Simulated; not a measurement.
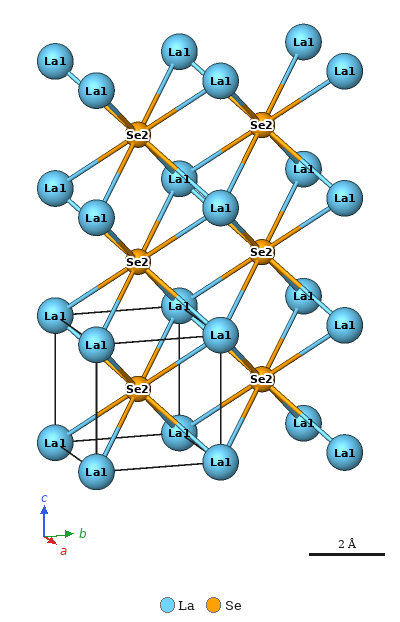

**Figure 1.** The structure (ball-and-stick view of the cell of the calculation, repeated 1 × 2 × 3, seen slightly off an axis; atoms are numbered from 1 in the order of the input). Near neighbours in the crystal (not all of them lie inside the picture): La has 8 Se at 3.04 Å; Se has 8 La at 3.04 Å.

## Single-point calculation of LaSe

- system: LaSe (Pm-3m, 2 atoms in the cell)
- method: DFT PBE, scalar-relativistic, plane waves, PAW, spin-polarised

The structure derives from a Materials Project entry. Figures and captions count atoms from 1; the log counts them from 0 in places.

Input file:
```yaml
crystal:
  lattice:
    - [3.5060519288, 0.0, 0.0]
    - [0.0, 3.5060519288, 0.0]
    - [0.0, 0.0, 3.5060519288]
  atoms:
    - { symbol: La, position: [0.0, 0.0, 0.0], spin: 0.06 }
    - { symbol: Se, position: [0.5, 0.5, 0.5] }
basis:
  ecutwfc: 420
  ecutrho_ratio: 4
kpoints:
  mp_grid: { grid: [12, 12, 12] }
hamiltonian:
  xc: pbe
scf:
  occupations: { method: gaussian, width: 0.05 }
output:
  forces: true
  stress: true
  eigenvalues: true
  populations: true
magnetization:
  spin_polarized: true
```

Machine: 2 threads of Arm Neoverse V1, 24 GiB of memory available, shared host.

Launched with:
```bash
dft run input.yaml --threads 2 --pin off --max-ram 5120MiB --backend cpu --events-out ev --progress --plain --runs-dir out
```

The program's output:
```
Warning: where an SCF of this run starts from atoms to list the orders of its open shells, La (site 0, from 0) starts with 0.13 μB on its 4f shell, in the place of the 0.06 μB that the deck gives it: an open f shell starts with all that it can hold by Hund's first rule. To start from spheres of the given moment, type scf.initial_density.shell_occupations: []
La: projections on atomic orbitals take those of the free atom [Kr 4d10] 4f0 5s2 5p6 5d1 6s2, of charge +0.00 (hamiltonian.pseudopotentials.projection_atoms); the dataset's partial waves leave at most 1.9e-5 of an orbital's norm unspanned inside its sphere
Engine: dft, aarch64-unknown-linux-gnu
Pseudopotentials: kind: paw
Pseudopotential: La, paw, valence charge 11, recommended cutoff 420 eV (normal), La.paw
Pseudopotential: Se, paw, valence charge 16, recommended cutoff 420 eV (normal), Se.paw
Functional definition: PBE
  parameter kappa = 0.804
  parameter beta = 0.06672455060314922
  exchange = pbe_x(kappa = kappa, mu = beta*pi^2/3)
  correlation = pbe_c(beta = beta)
Crystal: 2 atoms, lattice volume = 43.098 Å³
Basis set: ecut = 420 eV, 847 PW (Γ), exchange–correlation on 48×48×48 points (8 copies of the dense FFT grid, shifted against one another)
Bands: 18, of which v1, the nominal top of the filled ones, is band 14 counted from 1 (13 counted from 0)
Symmetry: 48 space group operations
Space group: Pm-3m (ITA 221), of the structure as read, at distance tolerance 3.5e-5 Å
Magnetic group: BNS 221.92 (UNI 1594), of the structure as read, at distance tolerance 3.5e-5 Å
k-points: 84 of 1728
Non-local potential: La, projectors of the file, l = 0: 3, l = 1: 2, l = 2: 2, l = 3: 3
Non-local potential: Se, projectors of the file, l = 0: 2, l = 1: 2, l = 2: 3, l = 3: 1
PAW form: soft (Blöchl's): semilocal exchange-correlation on the pseudo side does not see the compensation charge
PAW one-centre angular grid: La, 590 points (default); XC on 64 Gauss nodes
PAW one-centre angular grid: Se, 590 points (default); XC on 64 Gauss nodes
Initial density: superposition of atomic densities (chi_scale 0.1, normalization cell, long waves kept (reshape's long-wave potential 0.00 eV rms))
Starting moments: Σ|m| = 0.06 μB on 1 of 2 sites
Initial wavefunctions: pseudopotential atomic-orbital guess
Functional: x = pbe(κ = 0.804, μ = 0.2195149727645171), c = pbe(β = 0.06672455060314922)
SCF iter   1: F=—  HF=-11723.354213 eV  |F-HF|=—  |Δ(HF+E_count)|=         —  Δρ=3.81e-2 (↑3.37e-2 ↓3.81e-2)  dr2=4.84e0  dr2_m=1.35e-2  M=0.028 μB ∫|m|=0.036 μB  β_m=0.30  ethr=3.10e-3  ⟨swp⟩=4.6  Hψ=11743  notcnv=0
Mixer restart at iter 1: flushing history
preconditioner: auto → none  [metal: Δε(μ)=0.010 eV  Ē_g=10.615 eV  σ=0.050 eV  W_gap=0.11  n_scr=6 (ndim 8)  ℏωp=21.9 eV  f_vac=0.000  D(μ)=1.65/eV (n_scr^D=18)  sad-step TF]
SCF iter   2: F=—  HF=-11722.813439 eV  |F-HF|=—  |Δ(HF+E_count)|=   5.41e-1  Δρ=2.36e-2 (↑2.25e-2 ↓2.36e-2)  dr2=1.84e0  dr2_m=7.74e-3  M=0.030 μB ∫|m|=0.033 μB  β_m=0.50  ethr=3.10e-3  ⟨swp⟩=2.9  Hψ=5934  notcnv=0  defer=56
SCF iter   3: F=—  HF=-11722.342082 eV  |F-HF|=—  |Δ(HF+E_count)|=   4.71e-1  Δρ=6.58e-3 (↑6.06e-3 ↓6.58e-3)  dr2=7.05e-2  dr2_m=5.11e-4  M=0.032 μB ∫|m|=0.032 μB  β_m=0.55  ethr=3.10e-3  ⟨swp⟩=3.0  Hψ=5105  notcnv=0  defer=56
SCF iter   4: F=—  HF=-11722.308912 eV  |F-HF|=—  |Δ(HF+E_count)|=   3.32e-2  Δρ=2.26e-3 (↑2.26e-3 ↓2.19e-3)  dr2=3.16e-3  dr2_m=2.12e-5  M=0.034 μB ∫|m|=0.034 μB  β_m=0.67  ethr=2.61e-4  ⟨swp⟩=4.2  Hψ=7329  notcnv=0  defer=60
SCF iter   5: F=—  HF=-11722.309259 eV  |F-HF|=—  |Δ(HF+E_count)|=   3.47e-4  Δρ=3.93e-4 (↑3.93e-4 ↓3.52e-4)  dr2=2.86e-4  dr2_m=2.15e-6  M=0.038 μB ∫|m|=0.038 μB  β_m=0.68  ethr=1.17e-5  ⟨swp⟩=3.2  Hψ=6221  notcnv=0  defer=59
SCF iter   6: F=—  HF=-11722.309207 eV  |F-HF|=—  |Δ(HF+E_count)|=   5.16e-5  Δρ=1.75e-4 (↑1.75e-4 ↓1.63e-4)  dr2=5.46e-5  dr2_m=2.24e-6  M=0.042 μB ∫|m|=0.042 μB  β_m=0.84  ethr=1.06e-6  ⟨swp⟩=2.0  Hψ=5921  notcnv=0  defer=59
SCF iter   7: F=—  HF=-11722.309203 eV  |F-HF|=—  |Δ(HF+E_count)|=   4.56e-6  Δρ=8.56e-5 (↑8.56e-5 ↓8.05e-5)  dr2=1.53e-7  dr2_m=2.64e-6  M=0.047 μB ∫|m|=0.047 μB  β_m=0.92  ethr=2.02e-7  ⟨swp⟩=2.0  Hψ=4484  notcnv=0  defer=60
SCF iter   8: F=—  HF=-11722.309216 eV  |F-HF|=—  |Δ(HF+E_count)|=   1.31e-5  Δρ=8.71e-5 (↑8.50e-5 ↓8.71e-5)  dr2=3.35e-8  dr2_m=2.92e-6  M=0.052 μB ∫|m|=0.052 μB  β_m=0.92  ethr=5.67e-10  ⟨swp⟩=3.0  Hψ=6281  notcnv=0  defer=60
SCF iter   9: F=—  HF=-11722.309218 eV  |F-HF|=—  |Δ(HF+E_count)|=   2.27e-6  Δρ=8.87e-5 (↑8.52e-5 ↓8.87e-5)  dr2=3.07e-7  dr2_m=2.93e-6  M=0.053 μB ∫|m|=0.053 μB  β_m=0.96  ethr=1.24e-10  ⟨swp⟩=2.1  Hψ=4545  notcnv=0  defer=60
SCF iter  10: F=—  HF=-11722.309180 eV  |F-HF|=—  |Δ(HF+E_count)|=   3.77e-5  Δρ=7.01e-5 (↑7.01e-5 ↓6.99e-5)  dr2=1.12e-8  dr2_m=1.93e-6  M=0.036 μB ∫|m|=0.036 μB  β_m=0.98  ethr=1.24e-10  ⟨swp⟩=4.0  Hψ=7589  notcnv=0  defer=60
SCF iter  11: F=-11722.309223 eV  HF=-11722.309218 eV  |F-HF|=5.46e-6  |Δ(HF+E_count)|=   3.77e-5  Δρ=8.74e-5 (↑8.74e-5 ↓8.53e-5)  dr2=2.61e-8  dr2_m=2.94e-6  M=0.053 μB ∫|m|=0.053 μB  β_m=0.74  ethr=4.16e-11  ⟨swp⟩=4.2  Hψ=8044  notcnv=0  defer=60
SCF iter  12: F=-11722.309263 eV  HF=-11722.309258 eV  |F-HF|=5.10e-6  |Δ(HF+E_count)|=   3.99e-5  Δρ=8.14e-5 (↑8.07e-5 ↓8.14e-5)  dr2=1.05e-9  dr2_m=2.60e-6  M=0.068 μB ∫|m|=0.068 μB  β_m=0.64  ethr=4.16e-11  ⟨swp⟩=4.2  Hψ=7822  notcnv=0  defer=60
SCF iter  13: F=-11722.309299 eV  HF=-11722.309297 eV  |F-HF|=1.85e-6  |Δ(HF+E_count)|=   3.90e-5  Δρ=4.84e-5 (↑4.80e-5 ↓4.84e-5)  dr2=3.47e-9  dr2_m=9.17e-7  M=0.085 μB ∫|m|=0.085 μB  β_m=0.82  ethr=3.89e-12  ⟨swp⟩=5.3  Hψ=9702  notcnv=0  defer=60
SCF iter  14: F=-11722.309308 eV  HF=-11722.309308 eV  |F-HF|=3.18e-7  |Δ(HF+E_count)|=   1.08e-5  Δρ=2.61e-5 (↑2.61e-5 ↓2.52e-5)  dr2=4.13e-9  dr2_m=2.60e-7  M=0.102 μB ∫|m|=0.102 μB  β_m=0.86  ethr=3.89e-12  ⟨swp⟩=5.5  Hψ=10137  notcnv=0  defer=61
SCF iter  15: F=-11722.309309 eV  HF=-11722.309309 eV  |F-HF|=1.26e-7  |Δ(HF+E_count)|=   9.59e-7  Δρ=1.51e-5 (↑1.51e-5 ↓1.44e-5)  dr2=1.09e-9  dr2_m=8.58e-8  M=0.095 μB ∫|m|=0.095 μB  β_m=0.73  ethr=3.89e-12  ⟨swp⟩=4.2  Hψ=9045  notcnv=0  defer=61
SCF iter  16: F=-11722.309309 eV  HF=-11722.309309 eV  |F-HF|=2.66e-8  |Δ(HF+E_count)|=   5.95e-7  Δρ=6.86e-6 (↑6.86e-6 ↓6.62e-6)  dr2=1.43e-10  dr2_m=1.79e-8  M=0.096 μB ∫|m|=0.097 μB  β_m=0.86  ethr=3.89e-12  ⟨swp⟩=3.6  Hψ=7417  notcnv=0  defer=61
SCF iter  17: F=-11722.309309 eV  HF=-11722.309309 eV  |F-HF|=5.05e-9  |Δ(HF+E_count)|=   1.25e-7  Δρ=3.01e-6 (↑3.01e-6 ↓2.90e-6)  dr2=2.95e-11  dr2_m=3.45e-9  M=0.097 μB ∫|m|=0.097 μB  β_m=0.93  ethr=1.00e-12  ⟨swp⟩=3.5  Hψ=7205  notcnv=0  defer=61
SCF iter  18: F=-11722.309309 eV  HF=-11722.309309 eV  |F-HF|=2.04e-10  |Δ(HF+E_count)|=   2.76e-8  Δρ=6.54e-7 (↑6.54e-7 ↓6.23e-7)  dr2=5.13e-12  dr2_m=1.60e-10  M=0.098 μB ∫|m|=0.098 μB  β_m=0.66  ethr=1.00e-12  ⟨swp⟩=3.8  Hψ=6843  notcnv=0  defer=61
SCF iter  19: F=-11722.309309 eV  HF=-11722.309309 eV  |F-HF|=2.91e-11  |Δ(HF+E_count)|=   1.05e-9  Δρ=1.84e-7 (↑1.84e-7 ↓1.83e-7)  dr2=4.42e-13  dr2_m=1.33e-11  M=0.098 μB ∫|m|=0.098 μB  ethr=1.00e-12  ⟨swp⟩=3.5  Hψ=10604  notcnv=0
SCF 1 converged in 19 iterations: F = -11722.309309 eV  dr2 = 4.42e-13
  greatest PAW one-centre occupation: 1.000 electrons in one spin orbital (limit 2), on the Se atom at site 1 (counted from 0), in its partial waves of l = 2
```

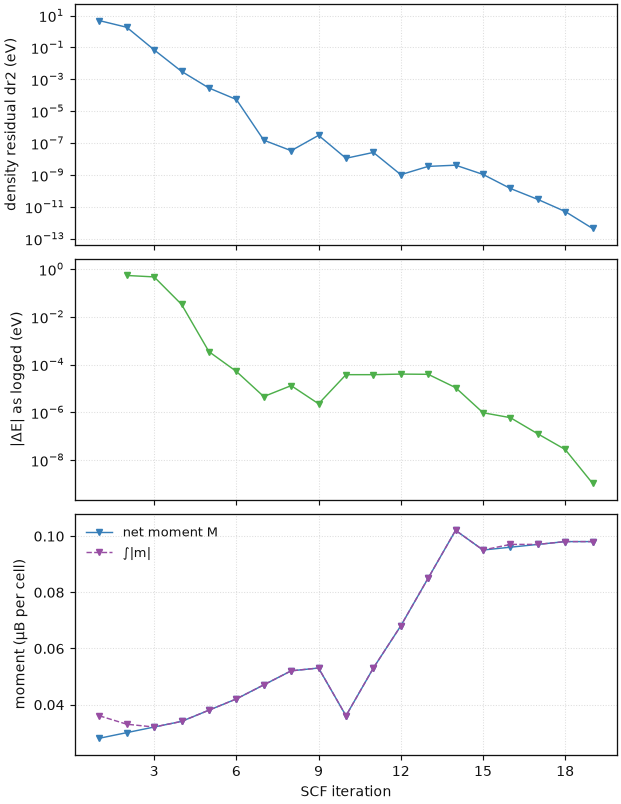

**Figure 2.** Convergence of the self-consistent field: density residual dr2, size of the energy change and magnetic moment against the SCF iteration. The residual falls unevenly and jumps up by a factor of two or more 3 times on the way down. The net moment stays at 0.1 μB per cell.

```
at 2 of the mixer's solves, the last at iteration 11, it left a direction of its history that read negative out of its fit and stepped the other way along it
the search or the solves at the SCF's close seem to have found levels that the self-consistency loop had missed (the run counts 2). By its estimate they hold under 1e-12 electrons; where the run keeps them, the occupations were computed again with them
SCF converged after 19 iterations
Magnetization: 0.0975 μB (13.5488 up, 13.4512 down)
Absolute magnetization: 0.0979 μB (∫|ρ↑−ρ↓|, with the PAW one-centre terms)
Spin contamination: 0.0001 ħ² per cell (⟨S²⟩ above its minimum at these occupations)
Per-site moments (μB) at R_I (Å): [(0.04524838140277867, 1.2524861403978949), (0.0036160392115601094, 1.2524861403978949)]
Free energy (F): -11722.309309 eV
Harris-Foulkes:  -11722.309309 eV  (|F-HF|=2.91e-11)
Internal energy: -11722.307332 eV  (E = F + TS)
E sigma→0 (E₀):  -11722.308320 eV
Entropy (-TS):   -0.001978 eV (-0.989 meV/atom)
Fermi energy:    16.106552 eV
--- Per-component energies (eV) ---
  E_band       = -265.375183
  E_kinetic    = 321.745387
  E_local      = -2391.537605  (includes V_loc(G=0)·N_el)
  E_nonlocal   = -500.903022
  E_hartree    = 1200.755941
  E_xc         = -248.764395
  E_vxc        = -252.881252  (∫ρ·V_xc dr)
  E_paw        = -7327.332960  (= ΣΔE_a)
  E_vpaw       = 156.689996  (= ΣTr[D̂ρ^β])
  E_aug_tail   = -0.000573  (compensation charges beyond the density's cutoff)
  E_ewald      = -2776.270104
  E_smearing   = -0.001978  (= −TS)
  E_closure    = 0.000000  (closes the sum)
  Σ components = -11722.309309   (vs F -11722.309309, Δ=0.00e0)
--- Forces (eV/Å), atoms counted from 1 ---
  atom   1  La    -0.00000000     0.00000000     0.00000000
  atom   2  Se     0.00000000    -0.00000000    -0.00000000
  max |Σ_I F_I| component: 2.96e-30 eV/Å
--- Stress (GPa, compression-positive) ---
       17.157326       0.000000       0.000000
        0.000000      17.157326       0.000000
        0.000000       0.000000      17.157326
  P = ⅓ Tr σ = 17.1573 GPa (171.573 kbar)
--- Band table (eV; the first three rows and the last of 168) ---
  k-point 0 ↑: bands = ["-32.1294", "-32.1294", "-32.1294", "-32.1247", "-32.1247", "-16.8437", "-0.0817", "-0.0817", "-0.0817", "1.4859", "14.0918", "14.0918", "14.1007", "14.1007", "14.1007", "17.9893", "17.9893", "17.9893"]
  k-point 1 ↑: bands = ["-32.1294", "-32.1294", "-32.1294", "-32.1247", "-32.1245", "-16.8326", "-0.3449", "-0.0677", "-0.0677", "1.7259", "13.3742", "14.0184", "14.0184", "14.1483", "14.7155", "17.9552", "17.9837", "17.9837"]
  k-point 2 ↑: bands = ["-32.1295", "-32.1295", "-32.1294", "-32.1247", "-32.1242", "-16.8022", "-0.8712", "-0.0291", "-0.0291", "2.2007", "12.4373", "13.7938", "13.7938", "14.3137", "15.5162", "17.8496", "17.9736", "17.9736"]
  k-point 83 ↓: bands = ["-32.1303", "-32.1303", "-32.1303", "-32.1217", "-32.1217", "-16.3543", "-0.9615", "-0.9615", "-0.9615", "3.0170", "9.6728", "9.6728", "9.6728", "18.1235", "18.1235", "18.1235", "18.4691", "18.4733"]
--- Löwdin populations: 2 sites ---
  site symbol       q [e]    m [muB]
     0     La     10.9730     0.0955
     1     Se     15.9840     0.0006
  spilling = 0.001592 (of n_electrons = 27.000000)
```

File populations.tsv:
```
# site	symbol	l	j	q_up	q_dn
# orbitals = lowdin
# n_electrons = 27.000000
# spilling = 0.001592
# projection_atom_La: [Kr 4d10] 4f0 5s2 5p6 5d1 6s2
0	La	0_5S	-	0.951086	0.950475
0	La	0_6S	-	0.208164	0.205692
0	La	1_5P	-	2.951997	2.951421
0	La	2_5D	-	1.284584	1.200560
0	La	3_4F	-	0.138410	0.130596
1	Se	0_4S	-	0.807990	0.808051
1	Se	1_4P	-	2.184414	2.183778
1	Se	2_3D	-	4.999904	4.999902
```

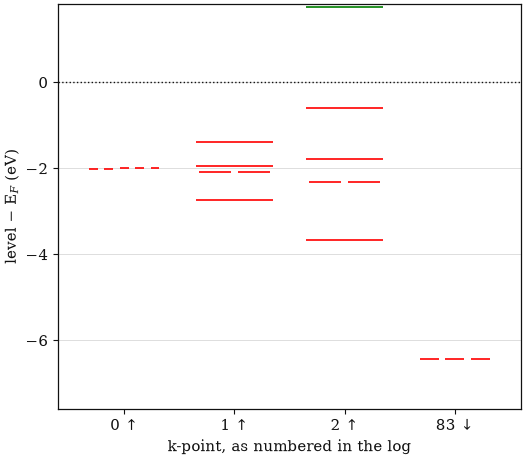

**Figure 3.** Kohn–Sham levels near the Fermi level (dotted) at the few k-points that the log prints; levels within 0.02 eV of each other stand side by side. The system is metallic on the full mesh.

Key numbers:

| quantity | value |
| --- | --- |
| outcome | converged |
| space group (tolerance 0.01 Å) | Pm-3m (221) |
| electrons treated | 27 |
| free energy | −11722.3093 eV |
| Fermi energy | 16.107 eV |
| gap on the k-point mesh | none (metallic) |
| net moment of the cell | 0.10 μB |
| integrated absolute moment | 0.10 μB |
| pressure | 17.16 GPa |
| largest force (length of the vector) | under 0.001 eV/Å |
| wall time | 9.6 s (CPU time 19 s) |
| peak memory | 0.42 GiB |

Remarks:

The cell is under a pressure of 17.2 GPa at this level, so it is not at its equilibrium volume.
